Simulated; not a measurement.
**Single-point calculation, with input and output: MoTe$_{2}$**

- system: MoTe$_{2}$ (3 atoms in the cell)
- method: DFT, PBEsol, plane waves, PAW, no spin polarisation

The structure derives from a Materials Project entry. Figures and captions count atoms from 1; the log counts them from 0 in places.

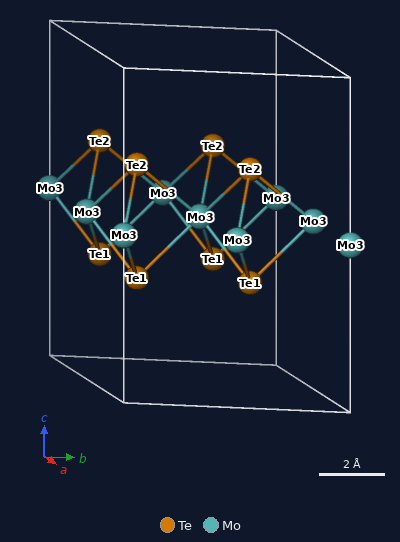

Fig. 1: The structure (ball-and-stick view of the 2 × 2 repeat of the cell, with the vacuum cut short, seen slightly off an axis; atoms are numbered from 1 in the order of the input). Near neighbours in the crystal (not all of them lie inside the picture): Te has 3 Mo at 2.73 Å; Mo has 6 Te at 2.73 Å.

Key numbers

```tsv
quantity	value
outcome	converged
space group (tolerance 0.01 Å)	P-6m2 (187)
electrons treated	46
free energy	−18701.2462 eV
Fermi energy	2.234 eV
gap on the k-point mesh	1.38 eV
pressure	−1.07 GPa
largest force (length of the vector)	0.176 eV/Å
hardware	2 threads of an Arm (aarch64) CPU, shared host
wall time	8.2 s (CPU time 16 s)
peak memory	0.74 GiB
```

Settings chosen away from the usual ones: basis.ecutrho_ratio set to 12; kpoints.mp_grid.grid set to [7, 7, 2] (from [9, 9, 2]). These settings are looser than, or depart from, a standard set-up, so the numbers are not reference values for this system.

Input
```yaml
crystal:
  lattice:
    - [-3.560232814, 0.0, 0.0]
    - [-1.780116407, -3.0832520603, 0.0]
    - [0.0, 0.0, 17.52405782]
  atoms:
    - { symbol: Te, position: [0.3333333333, 0.3333333333, 0.89785545] }
    - { symbol: Te, position: [0.3333333333, 0.3333333333, 0.10214455] }
    - { symbol: Mo, position: [1.0, 1.0, 0.0] }
basis:
  ecutwfc: 420
  ecutrho_ratio: 12
kpoints:
  mp_grid: { grid: [7, 7, 2] }
hamiltonian:
  xc: pbesol
scf:
  occupations: { method: gaussian, width: 0.05 }
output:
  forces: true
  eigenvalues: true
  stress: true
```

Launched with:
```bash
dft run input.yaml --threads 2 --pin off --max-ram 2560MiB --backend cpu --events-out ev --progress --plain --runs-dir out
```

Output
```
Engine: dft, aarch64-unknown-linux-gnu
Pseudopotentials: kind: paw
Pseudopotential: Te, paw, valence charge 16, recommended cutoff 420 eV (normal), Te.paw
Pseudopotential: Mo, paw, valence charge 14, recommended cutoff 420 eV (normal), Mo.paw
Functional definition: PBEsol
  exchange = pbesol_x
  correlation = pbesol_c
Crystal: 3 atoms, lattice volume = 192.363 Å³
Basis set: ecut = 420 eV, 3701 PW (Γ), exchange–correlation on 90×90×432 points (8 copies of the dense FFT grid, shifted against one another)
Bands: 28, of which v1, the nominal top of the filled ones, is band 23 counted from 1 (22 counted from 0)
Symmetry: 12 space group operations
Space group: P-6m2 (ITA 187), of the structure as read, at distance tolerance 5.8e-5 Å
k-points: 16 of 98 (time reversal used)
Non-local potential: Te, projectors of the file, l = 0: 2, l = 1: 2, l = 2: 2, l = 3: 2
Non-local potential: Mo, projectors of the file, l = 0: 3, l = 1: 2, l = 2: 2, l = 3: 1
PAW form: soft (Blöchl's): semilocal exchange-correlation on the pseudo side does not see the compensation charge
PAW frozen core: Te, regenerated for the run's functional, and the local potential with it (the file was generated under x = pbe(κ = 0.804, μ = 0.2195149727645171), c = pbe(β = 0.06672455060314922))
PAW frozen core: Mo, regenerated for the run's functional, and the local potential with it (the file was generated under x = pbe(κ = 0.804, μ = 0.2195149727645171), c = pbe(β = 0.06672455060314922))
PAW one-centre angular grid: Te, 590 points (default); XC on 64 Gauss nodes
PAW one-centre angular grid: Mo, 590 points (default); XC on 64 Gauss nodes
Initial density: superposition of atomic densities (neutral atoms: chi_scale 0, normalization atom), corrected by the library's trained network
Initial wavefunctions: pseudopotential atomic-orbital guess
Functional: x = pbesol(κ = 0.804, μ = 0.12345679012345678), c = pbesol(β = 0.046)
SCF iter   1: F=—  HF=-18701.243337 eV  |F-HF|=—  |Δ(HF+E_count)|=         —  Δρ=3.50e-3  dr2=1.22e-2  ethr=1.77e-3  ⟨swp⟩=9.8  Hψ=2287  notcnv=0
preconditioner: auto → Resta (q_TF=auto, 2.149 Å⁻¹)  ε∞=3.5  [insulator: Δε(μ)=1.401 eV  Ē_g=7.226 eV  σ=0.050 eV  W_gap=1.00  n_scr=28 (ndim 8)  ℏωp=11.4 eV  f_vac=0.584  D(μ)=0.00/eV (n_scr^D=0)  ε∞_Penn≈3.5  vacuum switching on, ρ_ref=3.8e-3 e/Å³]
SCF iter   2: F=—  HF=-18701.245084 eV  |F-HF|=—  |Δ(HF+E_count)|=   1.75e-3  Δρ=1.92e-3  dr2=8.14e-3  ethr=2.66e-5  ⟨swp⟩=2.5  Hψ=984  notcnv=0  defer=16
SCF iter   3: F=—  HF=-18701.246292 eV  |F-HF|=—  |Δ(HF+E_count)|=   1.21e-3  Δρ=1.37e-3  dr2=6.61e-3  ethr=1.77e-5  ⟨swp⟩=2.0  Hψ=595  notcnv=0
automatic band count: iteration 3 solves 27 bands in place of 28: the levels show a gap, and the empty bands left out lie too high to hold charge; the band table lists the bands solved (type scf.n_extra_bands for more)
SCF iter   4: F=—  HF=-18701.246143 eV  |F-HF|=—  |Δ(HF+E_count)|=   1.48e-4  Δρ=1.98e-4  dr2=7.56e-5  ethr=1.44e-5  ⟨swp⟩=2.0  Hψ=470  notcnv=0
SCF iter   5: F=—  HF=-18701.246215 eV  |F-HF|=—  |Δ(HF+E_count)|=   7.18e-5  Δρ=5.10e-5  dr2=1.07e-5  ethr=1.64e-7  ⟨swp⟩=3.5  Hψ=937  notcnv=0
SCF iter   6: F=—  HF=-18701.246219 eV  |F-HF|=—  |Δ(HF+E_count)|=   4.33e-6  Δρ=2.28e-5  dr2=1.69e-6  ethr=2.32e-8  ⟨swp⟩=2.1  Hψ=581  notcnv=0
SCF iter   7: F=—  HF=-18701.246221 eV  |F-HF|=—  |Δ(HF+E_count)|=   1.86e-6  Δρ=6.84e-6  dr2=1.04e-7  ethr=3.68e-9  ⟨swp⟩=2.0  Hψ=568  notcnv=0
SCF iter   8: F=-18701.246221 eV  HF=-18701.246221 eV  |F-HF|=6.29e-9  |Δ(HF+E_count)|=   7.24e-8  Δρ=1.80e-6  dr2=9.45e-9  ethr=2.17e-10  ⟨swp⟩=6.2  Hψ=1763  notcnv=0
SCF 1 converged in 8 iterations: F = -18701.246221 eV  dr2 = 9.45e-9
  greatest PAW one-centre occupation: 0.999 electrons in one spin orbital (limit 2), on the Mo atom at site 2 (counted from 0), in its partial waves of l = 0
SCF converged after 8 iterations
Free energy (F): -18701.246221 eV
Harris-Foulkes:  -18701.246221 eV  (|F-HF|=6.29e-9)
Internal energy: -18701.246221 eV  (E = F + TS)
E sigma→0 (E₀):  -18701.246221 eV
Fermi energy:    2.234180 eV
--- Per-component energies (eV) ---
  E_band       = -1055.586674
  E_kinetic    = 803.699201
  E_local      = -27266.328274  (includes V_loc(G=0)·N_el)
  E_nonlocal   = -469.687178
  E_hartree    = 13610.313047
  E_xc         = -429.171414
  E_vxc        = -436.832235  (∫ρ·V_xc dr)
  E_paw        = -12314.269482  (= ΣΔE_a)
  E_vpaw       = -907.054348  (= ΣTr[D̂ρ^β])
  E_aug_tail   = -0.000002  (compensation charges beyond the density's cutoff)
  E_ewald      = 7363.238951
  E_core_change = 0.958930  (= ΣΔE_core)
  E_smearing   = -0.000000  (= −TS)
  E_closure    = -0.000000  (closes the sum)
  Σ components = -18701.246221   (vs F -18701.246221, Δ=0.00e0)
--- Forces (eV/Å), atoms counted from 1 ---
  atom   1  Te    -0.00000000    -0.00000000     0.17562730
  atom   2  Te    -0.00000000    -0.00000000    -0.17562730
  atom   3  Mo     0.00000000     0.00000000     0.00000000
  max |Σ_I F_I| component: 9.25e-18 eV/Å
--- Stress (GPa, compression-positive) ---
       -1.347608       0.000000       0.000000
        0.000000      -1.347608       0.000000
        0.000000       0.000000      -0.523705
  P = ⅓ Tr σ = -1.0730 GPa (-10.730 kbar)
--- Band table (eV; the first three rows and the last of 16) ---
  k-point 0: bands = ["-58.8887", "-34.7064", "-34.7064", "-34.6942", "-34.6942", "-34.6380", "-34.6380", "-34.6266", "-34.6266", "-34.6135", "-34.6037", "-33.0553", "-32.9324", "-32.9324", "-10.8638", "-9.8865", "-3.2317", "0.0021", "0.0021", "0.0726", "0.7953", "0.7953", "1.3087", "4.7535", "4.7535", "5.0465", "5.0465"]
  k-point 1: bands = ["-58.8887", "-34.7064", "-34.7064", "-34.6942", "-34.6942", "-34.6380", "-34.6380", "-34.6266", "-34.6266", "-34.6135", "-34.6037", "-33.0553", "-32.9324", "-32.9324", "-10.8638", "-9.8865", "-3.2317", "0.0021", "0.0021", "0.0726", "0.7953", "0.7953", "1.3087", "4.7535", "4.7535", "5.0465", "5.0465"]
  k-point 2: bands = ["-58.8872", "-34.7042", "-34.7023", "-34.6974", "-34.6908", "-34.6396", "-34.6386", "-34.6315", "-34.6269", "-34.6120", "-34.6018", "-33.0428", "-32.9566", "-32.9367", "-10.5942", "-9.7022", "-2.9408", "-0.5848", "-0.4453", "0.2233", "0.4598", "0.9542", "1.2409", "3.9025", "3.9736", "4.5187", "4.9734"]
  k-point 15: bands = ["-58.8802", "-34.7104", "-34.6899", "-34.6850", "-34.6826", "-34.6557", "-34.6449", "-34.6328", "-34.6311", "-34.6074", "-34.5928", "-33.0408", "-32.9876", "-32.9846", "-8.7705", "-8.4802", "-2.8578", "-2.6603", "-1.5825", "-1.2121", "-1.1586", "0.1424", "1.5426", "2.9258", "3.7273", "3.9073", "5.6098"]
```
